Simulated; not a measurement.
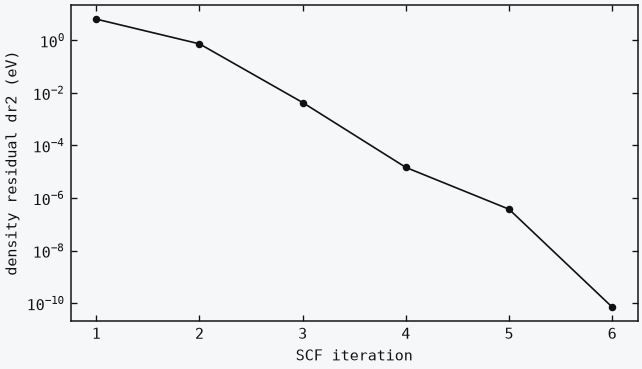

The plot shows the SCF iterations of a calculation: density residual dr2. The starting density is a sum of atomic densities corrected by a trained network.

Ti (1 atom in the cell), run with an electronic-structure code.

```
crystal:
  lattice:
    - [0.0, 1.12678569, 1.12678569]
    - [1.12678569, 0.0, 1.12678569]
    - [1.12678569, 1.12678569, 0.0]
  atoms:
    - { symbol: Ti, position: [0.0, 0.0, 0.0] }
basis:
  ecutwfc: 420
kpoints:
  mp_grid: { grid: [26, 26, 26] }
hamiltonian:
  xc: pbesol
scf:
  occupations: { method: gaussian, width: 0.15 }
  max_iter: 80
output:
  forces: true
  eigenvalues: true
  stress: true
```

Command:
```bash
dft run input.yaml --threads 2 --pin off --max-ram 5120MiB --backend cpu --events-out ev --progress --plain --runs-dir out
```

> Was self-consistency reached?

Converged, in 6 iterations. The residual falls at every step.

> Is anything amiss with this input?

The input holds a fault (a lattice far too small). The SCF closed all the same, which doesn't make the results meaningful for the real system.

Timing: the run behind this took 0.6 s of wall time on 2 threads of AMD EPYC 9R45 (Zen 5), with a peak memory of 0.33 GiB. The host was shared with other jobs. The program was a development build.
